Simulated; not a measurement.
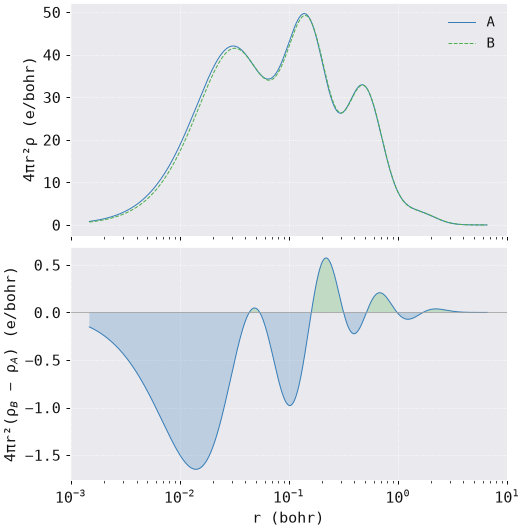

The Se²⁺ ion in [Ar] 3d10 4s2 4p2 was computed at two levels of relativity: the non-relativistic run; the scalar-relativistic run. Computed with the in-house radial solver. Models: non-relativistic Kohn-Sham, PBE, spin-unpolarised, spherical densities, point nucleus and scalar-relativistic Kohn-Sham, PBE, spin-unpolarised, spherical densities, point nucleus.

The plot shows both radial densities and the radial density of run B less that of run A; on the logarithmic r axis, areas aren't charges.

Assign A and B and describe the change of the density.

Answer. A is the scalar-relativistic run; B is the non-relativistic run. B holds 0.16 electrons more than A where the difference is positive (most at r = 0.22 bohr) and 0.16 electrons fewer where it is negative (most at r = 0.014 bohr), with no net change. Relativity draws the inner s and p1/2 density in, so the more relativistic run gains charge close to the nucleus.

Cost: of two timed runs behind this, the shorter took 0.11 s of wall time and the longer 0.13 s, on one thread (processor not recorded).
